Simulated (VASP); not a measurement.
## HgPbSe2: electronic free energy of the static lattice less the lowest against volume, fitted and tested on a withheld row

System: HgPbSe2, 1 Pb, 1 Hg and 2 Se in the cell, space group P-4m2. It takes the structure of a Materials Project entry for CdHgSe2 (space group 115 there), with some of its atoms replaced by other elements, volume scaled by an estimate. From the study “HgPbSe2: structure and properties in VASP”.

Method: MS2; plane waves and PAW (Pb_d, Hg, Se); invented cell; MS2; plane waves and PAW (Pb_d, Hg, Se); invented cell (VASP 6.6.1). Settings shared by all rows: PAW datasets (Pb_d, Hg, Se), PAW release PBE 64, 5×5×4 k-mesh, ENCUT 400 eV, ISMEAR 0, SIGMA 0.05 eV. The other levels ran on the cell relaxed with MS2, and without spin-orbit coupling unless named. Spin-orbit coupling is left out, and with elements this heavy it would split and shift bands near the edges, and it can change the kind of a small gap. All values are for a static lattice at zero temperature.

Each row is one run; the cell is scaled evenly and the fractional positions agree within 0.0002.

Results; the value marked ? is withheld:

```tsv
volume (Å³/atom)	electronic free energy of the static lattice less the lowest (meV/atom)
32.157	17.92
32.842	7.77
33.526	1.94
34.21	0.00
34.894	?
35.578	6.10
36.263	13.46
```

What electronic free energy of the static lattice less the lowest should the row at volume = 34.894 Å³/atom hold? Fit a suitable law to the other rows.

**Law.** Energy against volume follows the Birch–Murnaghan form, which is a polynomial in the Eulerian strain: third order, a cubic in t = (V/34.21)^(−2/3) − 1. In symbols, E = c0 + c1 t + c2 t² + c3 t³, with electronic free energy of the static lattice less the lowest in meV/atom.

**Fit.** Least squares on 6 rows gives c0 = -7.3244e-4, c1 = 11.7629, c2 = 9694.64 and c3 = 3042.01.

```tsv
volume (Å³/atom)	t	computed	fit	computed − fit
32.157	0.042122	17.92	17.923	-0.003
32.842	0.02758	7.77	7.762	0.008
33.526	0.013556	1.94	1.948	-0.008
34.21	0	0.00	-0.001	0.001
35.578	-0.025801	6.10	6.097	0.003
36.263	-0.038108	13.46	13.462	-0.002
```

The slope vanishes at t = -6.07e-4, so the minimum lies at V = 34.21 × (1 + t)^(−3/2) = 34.24 Å³/atom. There B = V d²E/dV² = (4/9)(1 + t)² (d²E/dt²) / V = 40.2 GPa.

Shape and fractional positions are held, so this modulus can lie above that of a cell free to relax.

**Prediction.** At volume = 34.894 Å³/atom, t = -0.013111, so the law predicts 1.505 meV/atom. The computed value is 1.49 meV/atom, 0.015 below the prediction. The row lies between fitted rows, so this is an interpolation. The miss is 3 times the rms residual of the fit, 0.005.

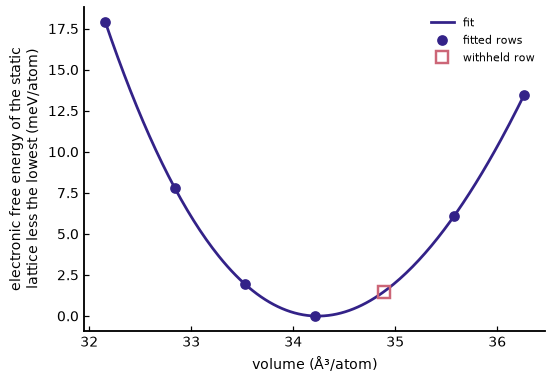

The rows, the fitted law and the withheld row.

Wall times in the study that this comes from, which may hold more runs than are used here (VASP, SCF, MS2, HgPbSe2, 4 atoms, k-mesh 5×5×4, cutoff 400 eV): 7 runs, 47 to 50 s each, on 2 MPI ranks of AMD EPYC 9R45 (Zen 5), shared host.

[Lines on the potential files, build, host, timing and source positions are cut from VASP's logs without a mark.]

[Logs are printed without paths, hosts, clocks, repeated set-up lines and the standing remarks that a program may print on its own settings, such as how far it seeks lower states.]

[Hosts, paths, dates, database ids (printed as entryN), source tags and the programs' standing remarks are cut or masked in the printed files.]

[A measured line is paired with the nearest computed mode of its activity, which favours agreement.]

[In band tables of VASP the shares of atoms and orbitals are scaled to a sum of 1 inside the atoms' spheres.]
